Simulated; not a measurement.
# HfH2: a test of stability by relaxation, part 2 of 3

This session takes HfH2 and sets out to relax the cell, break the symmetry and see whether a relaxation comes back and disturb the structure and relax it again.

DFT PBE, scalar-relativistic, plane waves, PAW.

## (4) Zero of the scan

Input file input.yaml:

```yaml
crystal:
  lattice:
    - [-1.74560588, 1.74560588, 2.154217322]
    - [1.74560588, -1.74560588, 2.154217322]
    - [1.74560588, 1.74560588, -2.154217322]
  atoms:
    - { symbol: Hf, position: [0.0, 0.0, 0.0] }
    - { symbol: H, position: [0.75, 0.25, 0.5] }
    - { symbol: H, position: [0.25, 0.75, 0.5] }
basis:
  ecutwfc: 420
kpoints:
  mp_grid: { grid: [14, 14, 14] }
hamiltonian:
  xc: pbe
scf:
  occupations: { method: gaussian, width: 0.15 }
output:
  forces: true
  stress: true
  eigenvalues: true
  write_density: true
  write_potential: true
  elf: true
  volumetric_format: npy
```

Command:

```console
dft run input.yaml --threads 1 --pin off --max-ram 2560MiB --backend cpu --events-out ev --progress --plain --runs-dir out
```

What it wrote:

```text
Warning: RAYON_NUM_THREADS=1 ignored (pool sized by the plan → 1); use --threads N
Engine: dft, aarch64-unknown-linux-gnu
Pseudopotentials: kind: paw
Pseudopotential: Hf, paw, valence charge 26, recommended cutoff 420 eV (normal), Hf.paw
Pseudopotential: H, paw, valence charge 1, recommended cutoff 420 eV (normal), H.paw
Functional definition: PBE
  parameter kappa = 0.804
  parameter beta = 0.06672455060314922
  exchange = pbe_x(kappa = kappa, mu = beta*pi^2/3)
  correlation = pbe_c(beta = beta)
Crystal: 3 atoms, lattice volume = 26.257 Å³
Basis set: ecut = 420 eV, 527 PW (Γ), exchange–correlation on 48×48×48 points (8 copies of the dense FFT grid, shifted against one another)
Bands: 18, of which v1, the nominal top of the filled ones, is band 14 counted from 1 (13 counted from 0)
Symmetry: 16 space group operations
Space group: I4/mmm (ITA 139), of the structure as read, at distance tolerance 3.0e-5 Å
k-points: 244 of 2744
Non-local potential: Hf, projectors of the file, l = 0: 3, l = 1: 2, l = 2: 2, l = 3: 3
Non-local potential: H, projectors of the file, l = 0: 2, l = 1: 1
PAW form: soft (Blöchl's): semilocal exchange-correlation on the pseudo side does not see the compensation charge
PAW one-centre angular grid: Hf, 590 points (default); XC on 64 Gauss nodes
PAW one-centre angular grid: H, 110 points (default); XC on 64 Gauss nodes
Initial density: superposition of atomic densities (neutral atoms: chi_scale 0, normalization atom), corrected by the library's trained network
Initial wavefunctions: pseudopotential atomic-orbital guess
Functional: x = pbe(κ = 0.804, μ = 0.2195149727645171), c = pbe(β = 0.06672455060314922)
SCF iter   1: F=—  HF=-15754.526035 eV  |F-HF|=—  |Δ(HF+E_count)|=         —  Δρ=1.49e-3  dr2=2.41e-4  ethr=1.77e-3  ⟨swp⟩=4.5  Hψ=17881  notcnv=0
preconditioner: auto → Kerker (q_TF=auto, 2.758 Å⁻¹)  [metal: Δε(μ)=0.018 eV  Ē_g=18.624 eV  σ=0.150 eV  W_gap=0.07  n_scr=12 (ndim 8)  ℏωp=37.0 eV  f_vac=0.000  D(μ)=0.46/eV (n_scr^D=0)]
SCF iter   2: F=—  HF=-15754.526564 eV  |F-HF|=—  |Δ(HF+E_count)|=   5.30e-4  Δρ=8.81e-4  dr2=8.95e-5  ethr=8.61e-7  ⟨swp⟩=2.3  Hψ=9802  notcnv=0
SCF iter   3: F=—  HF=-15754.526776 eV  |F-HF|=—  |Δ(HF+E_count)|=   2.12e-4  Δρ=2.17e-4  dr2=8.78e-6  ethr=3.20e-7  ⟨swp⟩=2.0  Hψ=6771  notcnv=0
SCF iter   4: F=—  HF=-15754.526766 eV  |F-HF|=—  |Δ(HF+E_count)|=   9.83e-6  Δρ=8.67e-5  dr2=1.44e-6  ethr=3.14e-8  ⟨swp⟩=2.0  Hψ=7823  notcnv=0
SCF iter   5: F=—  HF=-15754.526768 eV  |F-HF|=—  |Δ(HF+E_count)|=   1.64e-6  Δρ=3.52e-5  dr2=2.00e-7  ethr=5.14e-9  ⟨swp⟩=2.0  Hψ=6219  notcnv=0
SCF iter   6: F=-15754.526768 eV  HF=-15754.526768 eV  |F-HF|=3.21e-9  |Δ(HF+E_count)|=   3.21e-7  Δρ=5.76e-6  dr2=4.94e-9  ethr=3.57e-10  ⟨swp⟩=8.0  Hψ=28067  notcnv=0
SCF 1 converged in 6 iterations: F = -15754.526768 eV  dr2 = 4.94e-9
SCF converged after 6 iterations
Free energy (F): -15754.526768 eV
Harris-Foulkes:  -15754.526768 eV  (|F-HF|=3.21e-9)
Internal energy: -15754.521546 eV  (E = F + TS)
E sigma→0 (E₀):  -15754.524157 eV
Entropy (-TS):   -0.005222 eV (-1.741 meV/atom)
Fermi energy:    18.412564 eV
--- Per-component energies (eV) ---
  E_band       = -1.679000
  E_kinetic    = 452.593710
  E_local      = -5339.502580  (includes V_loc(G=0)·N_el)
  E_nonlocal   = -1241.788595
  E_hartree    = 2496.907771
  E_xc         = -318.927823
  E_vxc        = -290.938696  (∫ρ·V_xc dr)
  E_paw        = -6927.673009  (= ΣΔE_a)
  E_vpaw       = 1424.146115  (= ΣTr[D̂ρ^β])
  E_aug_tail   = -0.002513  (compensation charges beyond the density's cutoff)
  E_ewald      = -4876.128507
  E_smearing   = -0.005222  (= −TS)
  E_closure    = 0.000000  (closes the sum)
  Σ components = -15754.526768   (vs F -15754.526768, Δ=0.00e0)
--- Forces (eV/Å), atoms counted from 1 ---
  atom   1  Hf     0.00000000     0.00000000     0.00000000
  atom   2  H      0.00000000    -0.00000000     0.00000000
  atom   3  H      0.00000000    -0.00000000     0.00000000
  max |Σ_I F_I| component: 7.59e-19 eV/Å
--- Stress (GPa, compression-positive) ---
        0.043120       0.000000       0.000000
        0.000000       0.043120       0.000000
        0.000000       0.000000      -0.089387
  P = ⅓ Tr σ = -0.0010 GPa (-0.010 kbar)
--- Band table (eV; the first three rows and the last of 244) ---
  k-point 0: bands = ["-44.1017", "-12.5833", "-12.5833", "-12.5299", "5.8399", "5.9462", "5.9462", "5.9553", "5.9780", "5.9780", "6.0080", "7.0669", "17.1282", "17.9224", "17.9224", "18.8364", "20.1357", "21.5816"]
  k-point 1: bands = ["-44.0997", "-12.6136", "-12.5880", "-12.5406", "5.8444", "5.9451", "5.9475", "5.9558", "5.9758", "5.9764", "6.0057", "7.2429", "16.0005", "18.0745", "18.9148", "19.2356", "19.9561", "21.4468"]
  k-point 2: bands = ["-44.0941", "-12.6973", "-12.6010", "-12.5705", "5.8575", "5.9437", "5.9510", "5.9573", "5.9701", "5.9721", "5.9995", "7.7540", "14.7510", "18.5258", "19.1544", "19.2360", "21.0316", "21.4173"]
  k-point 243: bands = ["-44.0457", "-13.0668", "-12.8551", "-12.8551", "5.9306", "5.9402", "5.9418", "5.9418", "5.9631", "5.9866", "5.9866", "10.5565", "14.1075", "14.6089", "22.9667", "23.0803", "23.0803", "23.8698"]
```

Run time: 8.7 s. Hardware: 1 thread of Arm Neoverse V1, shared host; peak memory 0.38 GiB.

The maps below are laid out on this run's own conventional cell (a, b, c = 3.491, 3.491, 4.308 Å).

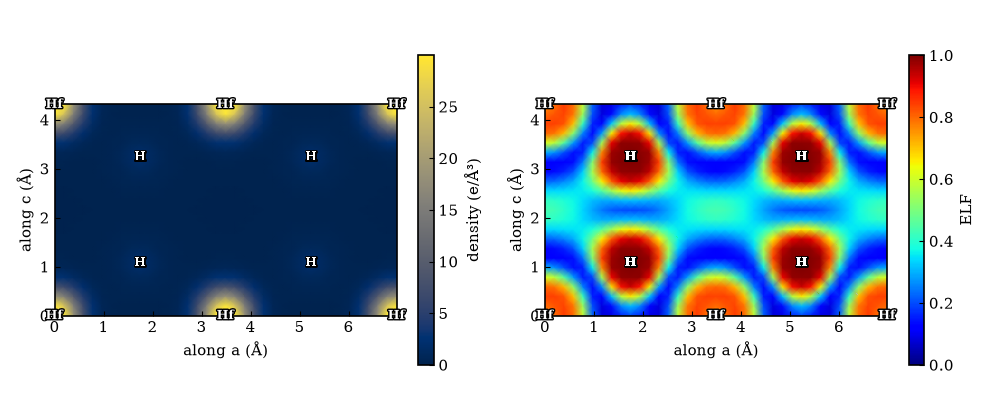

Density (left) and ELF (right) in a lattice plane of the grid's cell (edges 3.49 and 4.31 Å, at 0.000 of the third edge), which holds Hf and H. Only atoms in the plane are labelled; the density scale stops at 29.98 e/Å³. Both are smooth fields of the valence electrons: close to the nuclei they are not physical.

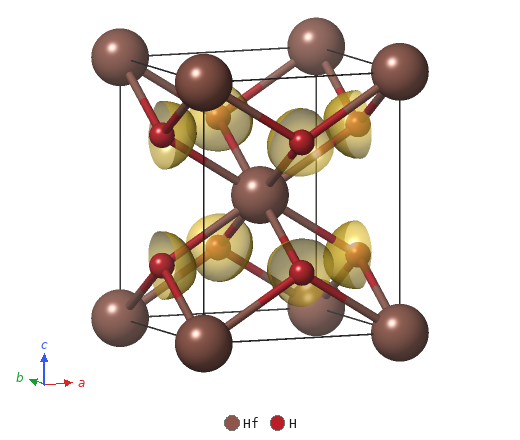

Surface of ELF = 0.85, drawn in one cell.

Maxima of ELF outside the ion cores: 1.00 at H.

The reference gives a free energy of -15754.5268 eV, pressure 0.00 GPa, largest force 0.000 eV/Å and gap on the mesh none (metal).

## (5) Breaking the symmetry

All atoms moved at random, sigma 0.4 Å a component, cell strained at random, sigma 0.03. Displacements in the unstrained cell, with the mean shift removed:

```
atom  ux (Å)  uy (Å)  uz (Å)
 Hf1  -0.234   0.008   0.007
  H2   0.121   0.177  -0.030
  H3   0.113  -0.184   0.023
```

Strain (xx, yy, zz, yz, xz, xy; engineering shear): (0.0420, -0.0038, -0.0162, 0.0371, 0.0189, 0.0799).

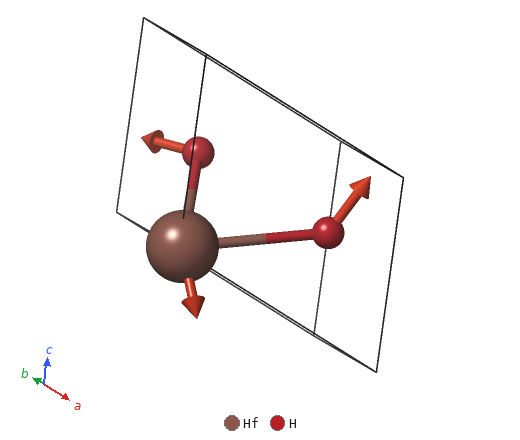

The displacements as arrows, enlarged. Each atom of the cell is drawn once.

## (6) The disturbed cell, one point

Input file input.yaml:

```yaml
crystal:
  lattice:
    - [-1.7287930948, 1.7091544362, 2.1353341145]
    - [1.7694413272, -1.6292058444, 2.1034882381]
    - [1.8683136502, 1.7687263997, -2.070550153]
  atoms:
    - { symbol: Hf, position: [0.0039882396, -0.0653710238, -0.0648557393] }
    - { symbol: H, position: [0.7935333087, 0.27763108, 0.5852119442] }
    - { symbol: H, position: [0.2024784517, 0.7877399438, 0.4796437951] }
basis:
  ecutwfc: 420
kpoints:
  mp_grid: { grid: [14, 14, 14] }
hamiltonian:
  xc: pbe
scf:
  occupations: { method: gaussian, width: 0.15 }
output:
  forces: true
  stress: true
  eigenvalues: true
```

Command:

```console
dft run input.yaml --threads 1 --pin off --max-ram 2560MiB --backend cpu --events-out ev --progress --plain --runs-dir out
```

What it wrote, cut to the lines that bear on the results:

```text
Warning: RAYON_NUM_THREADS=1 ignored (pool sized by the plan → 1); use --threads N
[...]
Pseudopotentials: kind: paw
Pseudopotential: Hf, paw, valence charge 26, recommended cutoff 420 eV (normal), Hf.paw
Pseudopotential: H, paw, valence charge 1, recommended cutoff 420 eV (normal), H.paw
Functional definition: PBE
[...]
Crystal: 3 atoms, lattice volume = 26.761 Å³
[...]
  atom   3  H     -1.30349061     0.92394262     0.25168255
[...]
--- Stress (GPa, compression-positive) ---
        6.430313      -1.400580      -0.549263
       -1.400580       6.442338     -11.366199
       -0.549263     -11.366200      10.479528
  P = ⅓ Tr σ = 7.7841 GPa (77.841 kbar)
--- Band table (eV; the first three rows and the last of 1376) ---
  k-point 0: bands = ["-44.5168", "-13.1055", "-12.9711", "-12.9641", "5.4356", "5.5067", "5.5345", "5.5496", "5.5531", "5.5812", "5.6039", "6.8467", "14.4489", "17.5133", "18.7347", "19.2299", "20.3609", "21.4569"]
[...]
```

Wall time 62 s (1 thread of Arm Neoverse V1, shared host); peak memory 0.92 GiB.

## (7) The disturbance

All atoms moved at random, sigma 0.1 Å a component, cell strained at random, sigma 0.03. Displacements in the unstrained cell, with the mean shift removed:

```csv
atom,ux (Å),uy (Å),uz (Å)
Hf1,-0.081,-0.027,0.018
H2,0.039,0.017,0.048
H3,0.042,0.011,-0.066
```

Strain (xx, yy, zz, yz, xz, xy; engineering shear): (0.0077, 0.0003, 0.0854, 0.0276, -0.0108, 0.0831).

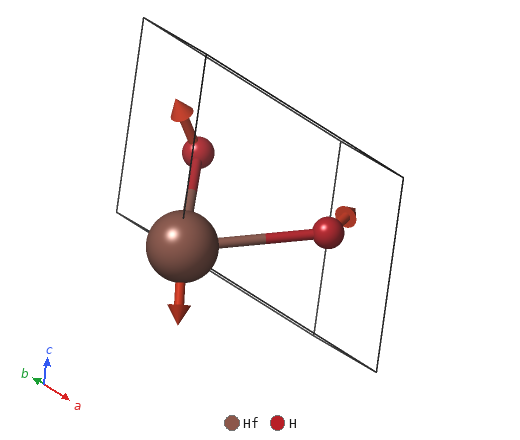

The displacements as arrows, enlarged. Each atom of the cell is drawn once.

## (8) The disturbed cell, one point

Input file input.yaml:

```yaml
crystal:
  lattice:
    - [-1.6981746958, 1.703321707, 2.3715928096]
    - [1.6748827366, -1.6439548069, 2.3046126637]
    - [1.8432974909, 1.7890776021, -2.3234866094]
  atoms:
    - { symbol: Hf, position: [-0.0035696846, -0.018947252, -0.0309678423] }
    - { symbol: H, position: [0.7658105658, 0.2721942134, 0.5159509598] }
    - { symbol: H, position: [0.2377591188, 0.7467530386, 0.5150168825] }
basis:
  ecutwfc: 420
kpoints:
  mp_grid: { grid: [14, 14, 14] }
hamiltonian:
  xc: pbe
scf:
  occupations: { method: gaussian, width: 0.15 }
output:
  forces: true
  stress: true
  eigenvalues: true
```

Command:

```console
dft run input.yaml --threads 1 --pin off --max-ram 2560MiB --backend cpu --events-out ev --progress --plain --runs-dir out
```

What it wrote, cut to the lines that bear on the results:

```text
Warning: RAYON_NUM_THREADS=1 ignored (pool sized by the plan → 1); use --threads N
[...]
Pseudopotentials: kind: paw
Pseudopotential: Hf, paw, valence charge 26, recommended cutoff 420 eV (normal), Hf.paw
Pseudopotential: H, paw, valence charge 1, recommended cutoff 420 eV (normal), H.paw
Functional definition: PBE
[...]
Crystal: 3 atoms, lattice volume = 28.673 Å³
[...]
  atom   3  H     -0.47266997    -0.01624074     0.49010891
[...]
--- Stress (GPa, compression-positive) ---
       -6.546941       0.183429       0.329270
        0.183428     -11.426232      -1.175653
        0.329269      -1.175653      -9.459416
  P = ⅓ Tr σ = -9.1442 GPa (-91.442 kbar)
--- Band table (eV; the first three rows and the last of 1376) ---
  k-point 0: bands = ["-46.0039", "-14.5548", "-14.4959", "-14.4405", "3.9462", "4.0255", "4.0330", "4.0354", "4.0477", "4.0610", "4.0762", "5.9018", "14.6588", "16.4013", "16.9064", "16.9413", "18.4122", "19.7885"]
[...]
```

It took 64 s on 1 thread of Arm Neoverse V1, shared host; peak memory 0.96 GiB.

[end of part 2 of 3]
